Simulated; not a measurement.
## CdSe (F-43m): how ε∞ follows the gap

The empty bands of CdSe (F-43m) are shifted up rigidly by Δ, and ε∞ is computed for each shift.

Cell: a, b, c = 4.342, 4.342, 4.342 Å (primitive vectors), 2 atoms.

Method: PBE, independent particles, k-mesh 6×6×6 with interpolation inside its cells, Gaussian parameter 0.1 eV.

Launch of the response step: `dft run input.yaml --threads 4 --pin off --max-ram 8192MiB --backend cpu --events-out ev --progress --plain --runs-dir out`. The series took 2.0 min in all, on 4 threads of Intel(R) Xeon(R) Processor @ 2.50GHz (Skylake/Cascade Lake) (shared host).

```tsv
Δ (eV)	ε∞
0.00	8.301
0.40	7.456
0.80	6.857
1.20	6.391
1.60	?
2.00	5.692
```

With one effective transition at E₀ and fixed dipole strength, ε∞ − 1 = A/(E₀ + Δ), so 1/(ε∞ − 1) is linear in Δ.

Working, on the rows shown:

| x = Δ (eV) | y = 1/(ε∞ − 1) |
| --- | --- |
| 0 | 0.136968 |
| 0.4 | 0.154895 |
| 0.8 | 0.170736 |
| 1.2 | 0.185494 |
| 2 | 0.213129 |

Means: x̄ = 0.88, ȳ = 0.17224. Σ(x − x̄)(y − ȳ) = 0.08952, Σ(x − x̄)² = 2.368. Slope = 0.08952 / 2.368 = 0.03781; intercept = ȳ − slope · x̄ = 0.13898. Turned back into ε∞, the line misses the rows shown by at most 0.11.

**Question.** Fill in the last column of the withheld row.

**Answer.** At x = 1.6 the line gives y = 0.19946, that is 6.013. The run gave 6.012, so the interpolation is off by 0.0014, 0.1 % of the range in the table.

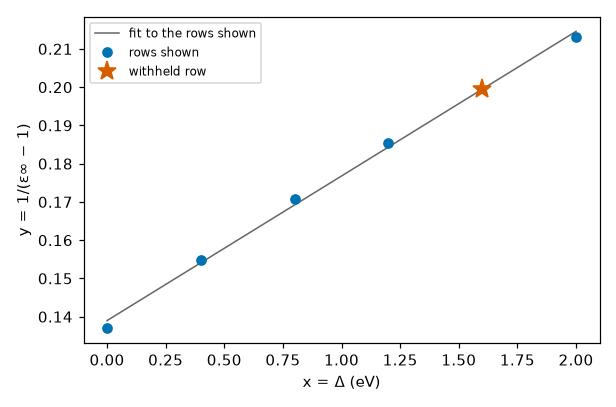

Refitted with all rows, the slope is 0.03782 and the intercept 0.13897. These give E₀ = intercept/slope = 3.7 eV, far above the least direct gap of 0.55 eV: most of the screening comes from transitions well over the edge. Over the first step ε∞ falls by 25 % per eV. Excitons are left out and so are local fields; PBE gaps are as a rule too small. Spin-orbit coupling is left out.

[Logs are printed without paths, hosts, clocks, repeated set-up lines and the standing remarks that a program may print on its own settings, such as how far it seeks lower states.]
